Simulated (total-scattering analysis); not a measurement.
# G(r) of liquid Ge

Liquid Ge at 2200 K, in a periodic box of 600 atoms; classical molecular dynamics, Tersoff potential (Tersoff, Phys. Rev. B 39, 5566 (1989)). The density is 5.40 g/cm³ at fixed volume. All curves are averages over 8.4 ps. How it was made: 600 atoms placed at random at 5.4 g/cm³, melted at 3200 K for 8 ps, cooled at 100 K/ps.

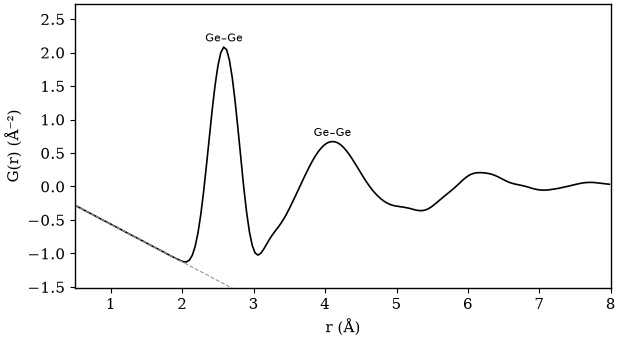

The first peak marks the nearest neighbours, whose g(r) is highest at 2.53 Å; up to the first minimum of g(r), at 3.02 Å, there are 4.6 of them. g(r) is still 0.3 there, so the count depends on where the shell is taken to end. Further peaks are lower, because the order fades with distance. The dashed line is −4πρ₀r, with 0.0448 atoms per Å³; G(r) runs along it at small r, where there are no pairs. The curve includes the broadening of a measurement up to Q = 20 Å⁻¹ with a Lorch window.

Values given without a source come from calculations.

Cost of the run (LAMMPS, dynamics of 77101 steps in all, Ge, 600 atoms): 75 s of wall time on 1 thread of Intel Xeon 6975P-C (Granite Rapids), shared host.
